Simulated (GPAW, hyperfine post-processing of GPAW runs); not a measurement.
# Reading the 7Li spectrum of LiMnF4

Calculated values: DFT, revPBE+U, plane-wave PAW, GPAW setups, collinear spin, scalar-relativistic (GPAW), contact and point-dipole shifts scaled to 340 K with Θ = 0 K (a pure Curie law); spin-only moments, above the ordering temperature.

```
Mn F Li
1.0
     2.95794   -4.08346    0.00000
     2.95794    4.08346    0.00000
     0.00000    0.00000    6.43150
Mn F Li
2 8 2
Direct
  0.00000 0.00000 0.50000
  0.00000 0.00000 0.00000
  0.76492 0.79232 0.75000
  0.79232 0.76492 0.25000
  0.77631 0.22369 0.48106
  0.22369 0.77631 0.98106
  0.77631 0.22369 0.01894
  0.22369 0.77631 0.51894
  0.23508 0.20768 0.25000
  0.20768 0.23508 0.75000
  0.36342 0.63658 0.75000
  0.63658 0.36342 0.25000
```

7Li MAS at 11.7 T (193.6 MHz), 20 kHz, 340 K; contact and dipolar shift alone, no orbital or quadrupolar part; lines under 1.5 % of the strongest are left out. Lines of the NMR spectrum (strongest = 100):

| position (ppm) | intensity |
| --- | --- |
| -444.2 | 4.6 |
| -340.9 | 15 |
| -237.6 | 33 |
| -134.3 | 55 |
| -31.0 | 49 |
| 72.3 | 41 |
| 175.6 | 77 |
| 278.9 | 95 |
| 382.2 | 100 |
| 485.5 | 49 |
| 588.8 | 19 |
| 692.1 | 4.7 |

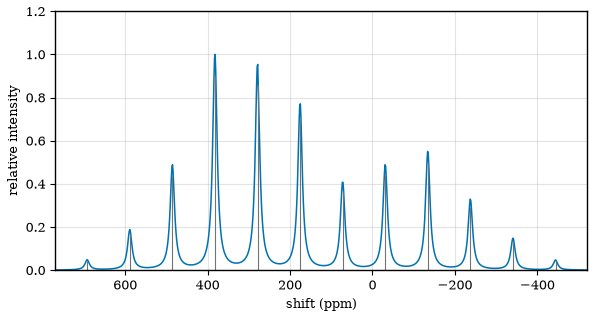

The NMR spectrum, broadened with Lorentzians of width 13 ppm; bars mark the lines.

**Question.** Which lines are isotropic ones rather than spinning sidebands, and which Li atoms give them?

Sidebands are spaced by 103 ppm (the spinning rate over the resonance of 193.6 MHz). An isotropic line need not be the tallest: it is the area-weighted centre of its own family of sidebands, and the one that stays put when the rate is changed. Isotropic shifts: 176 ppm for atom 11 and the 1 atom equivalent to it (6 Mn through links of 125 to 131° (6)), reduced anisotropy -540 ppm.

The run (GPAW, SCF, revPBE+U, spin-polarised, LiMnF4, 12 atoms, k-mesh 4×4×3, cutoff 500 eV) took 85 s on 4 MPI ranks of Arm Neoverse V1, shared host.

[Logs are printed without paths, hosts, clocks, repeated set-up lines and the standing remarks that a program may print on its own settings, such as how far it seeks lower states.]

[Hosts, paths, dates, database ids (printed as entryN), source tags and the programs' standing remarks are cut or masked in the printed files.]
